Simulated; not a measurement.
# He in [He]: an all-electron calculation

Wanted: eigenvalues, radial structure and energy terms of neutral helium.

The numbers are computed with a radial shooting solver on a logarithmic mesh, Libxc functionals (scalar-relativistic Kohn-Sham, MS2 meta-GGA, spin-polarised, spherical densities, finite nucleus), except any that are marked as measured or tabulated.

**What was measured.**

From NIST: ionisation energy of He 24.5874 eV.

The results are compared with them further down.

### Step 1. Starting point

```
element            : helium (Z = 2)
charge             : 0
electrons          : 2
configuration      : [He]
nuclear rms radius : 1.6755 fm
```

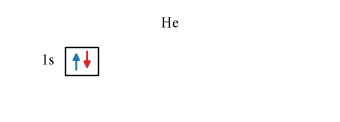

Occupation of the outer shells (arrows by Hund's rule).

In the logs a row gives level, spin channel, occupation and eigenvalue; Etot, Ekin, Encl (electron-nucleus), Eh (Hartree) and Exc are energies, all in hartree; err is the last residual, it the number of iterations.

### Step 2. The run

The run's settings:

```text
Z 2
configuration [He] 2s0 2p0
relativity scalar-relativistic
functional ms2,regtpss
spin polarised
nucleus finite rms 1.6755 fm
c 137.035999084
```

Run with:

```
$ python run_ks.py task.json out
```

All runs below come from this command, one after another.

Output:

```text
1s      1   1.0000          -0.60413654
2s      1   0.0000           0.00178968
2p      1   0.0000           0.00452465
1s      2   1.0000          -0.60413654
2s      2   0.0000           0.00178968
2p      2   0.0000           0.00452465
Etot -2.912729466153916
Ekin 2.872398532845431
Encl -6.755133801795441
Eh 2.0428860889471316
Exc -1.072880286151037
err 2.5136218419967794e-07
it 13
```

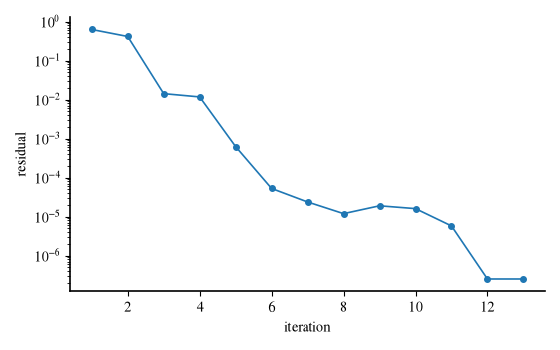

Residual of the self-consistent cycle.

### Step 3. Radial structure

Radial moments (bohr):

```csv
level,occupation,energy (eV),<r>,outermost maximum (interpolated),90 % within,nodes
1s,2,-16.439,0.9355,0.562,1.71,0
```

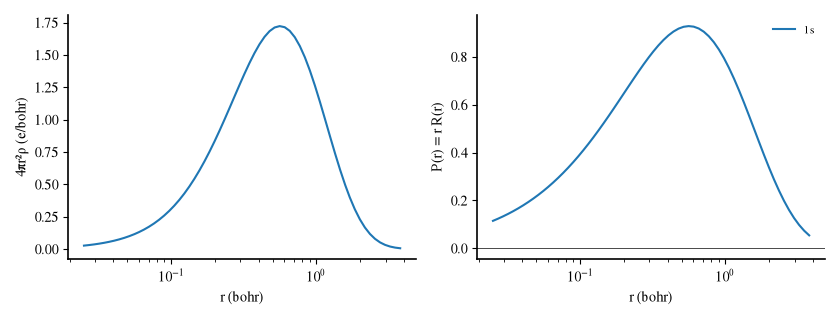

Radial density (left) and radial functions of outer levels (right).

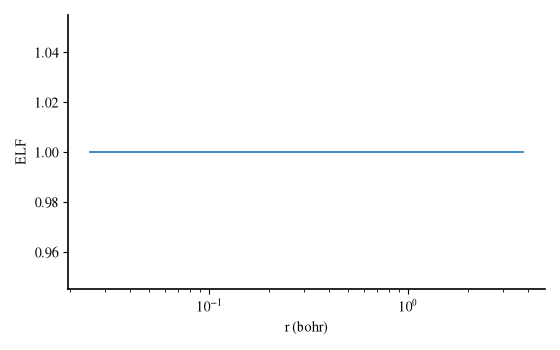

Electron localisation function against radius.

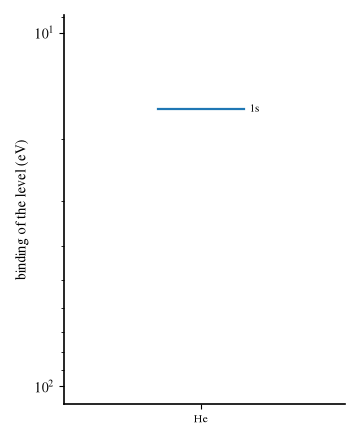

Level scheme on a logarithmic scale; filled levels blue, empty ones red.

Slater integrals of the outer shells (eV):

```csv
integral,shells,value
F0,"1s, 1s",27.795
```

X-ray form factor f at sin θ/λ (1/Å): 0.05: 1.96, 0.15: 1.66, 0.25: 1.25, 0.4: 0.74, 0.6: 0.36, 1: 0.10, 1.5: 0.03.

### Step 4. Results

```
                        quantity                    value
                    total energy         -2.91273 hartree
exchange-correlation share of it                  36.83 %
                            −T/E                   0.9862
          highest occupied level           1s, -16.439 eV
    most extended occupied level  1s up, <r> = 0.935 bohr
 radius at density 0.001 e/bohr³                2.53 bohr
    maxima of the radial density                        1
         ionisation energy, NIST         24.587 (exp.) eV
```

**Reading.** The radial density shows 1 maxima for 1 occupied principal shells. Minus the highest eigenvalue, 16.439 eV, is 67 % of the tabulated ionisation energy (24.587 eV); the potential of a semilocal functional falls off too fast, so its top eigenvalue is too shallow. 

Run time: the run behind this took 0.06 s on one thread (processor not recorded).
